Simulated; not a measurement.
Single-point calculation of MoO₃ (charge +1)

- system: MoO₃, charge +1, multiplicity 2
- method: UKS PBE0-D4/def2-SVP

The geometry comes from this level: r2SCAN-D4/def2-TZVP.

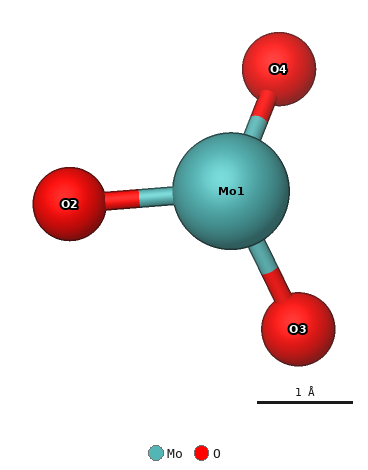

*The structure as given in the input (ball-and-stick view, seen at a tilt; atoms are numbered from 1 in the order of the input). Sticks mark near contacts.*

Input file
```yaml
crystal:
  periodic: [false, false, false]
  atoms:
    - {symbol: Mo, position_ang: [-0.003911, 0.002633, 0.424154]}
    - {symbol: O, position_ang: [1.609150, -0.027603, -0.126332]}
    - {symbol: O, position_ang: [-0.779396, 1.404918, -0.157340]}
    - {symbol: O, position_ang: [-0.825833, -1.379948, -0.140482]}
basis:
  gaussian: {orbitals: def2-SVP}
total_charge: 1
magnetization: {spin_polarized: true, initial_magnetization: 1}
hamiltonian: {xc: pbe0, dispersion: d4}
output: {orbitals: {seedname: orbitals}}
```

Launch command:
```bash
dft run in.yaml --threads 4 --pin off --events-out ev --progress --plain --max-ram 3916MiB
```

Output
```
Functional definition: PBE0
  name "PBE0"
  cite "Adamo & Barone, J. Chem. Phys. 110, 6158 (1999) doi:10.1063/1.478522"
  cite "Perdew, Burke & Ernzerhof, Phys. Rev. Lett. 77, 3865 (1996) doi:10.1103/PhysRevLett.77.3865"
  parent pbe
  parameter a = 0.25
  parameter kappa = 0.804
  parameter beta = 0.06672455060314922
  exchange = (1 - a)*pbe_x(kappa = kappa, mu = beta*pi^2/3) + a*exact_x
  correlation = pbe_c(beta = beta)
711 factors; integrals over basis functions are off by at most 8.5e-4 eV
mean field evaluation 1: about -7950.0810 eV, gradient 8.1e1 eV
mean field evaluation 2: about -7689.3356 eV, gradient 2.3e2 eV
mean field evaluation 4: about -7959.3131 eV, gradient 6.2e1 eV
mean field evaluation 8: about -7974.5968 eV, gradient 1.6e0 eV
mean field evaluation 16: about -7974.7337 eV, gradient 3.1e-1 eV
mean field evaluation 32: about -7974.9457 eV, gradient 1.2e-5 eV
mean field -7974.94565404 eV, -293.0738471738 hartree, gradient 6.0e-6 eV, S^2 0.834644; 6 other end points of the search recorded, 0 dependent functions left out
reference -7974.94570618 eV, -293.0738490899 hartree; 19, 18 occupied and 54, 55 virtual orbitals, 711 factors
Total energy: -7975.01177763 eV, -293.0762771707 hartree
```

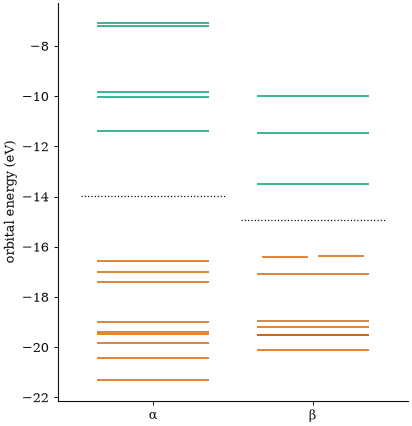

*Orbital energies near the frontier for α and β spins; the dotted line parts filled from empty levels, and levels within 0.02 eV of each other stand side by side.*

α: highest filled −16.58 eV, lowest empty −11.38 eV, 5.20 eV apart; β: highest filled −16.39 eV, lowest empty −13.52 eV, 2.87 eV apart.

Summary

```json
{"quantity": "outcome", "value": "converged"}
{"quantity": "total energy", "value": "−7975.0118 eV"}
{"quantity": "mean-field energy", "value": "−7974.9457 eV"}
{"quantity": "dispersion energy", "value": "−0.0661 eV"}
{"quantity": "⟨S²⟩", "value": "0.835"}
{"quantity": "SCF solution under orbital rotations", "value": "stable"}
{"quantity": "HOMO (either spin)", "value": "−16.39 eV"}
{"quantity": "LUMO (either spin)", "value": "−13.52 eV"}
{"quantity": "hardware", "value": "4 threads of AMD EPYC, 23 GiB of memory available, shared host"}
{"quantity": "wall time", "value": "1.5 s (CPU time 5.3 s)"}
{"quantity": "peak memory", "value": "0.2 GiB"}
```

Remarks

⟨S²⟩ is 0.83 against 0.75 for a pure state: the solution is spin-contaminated.
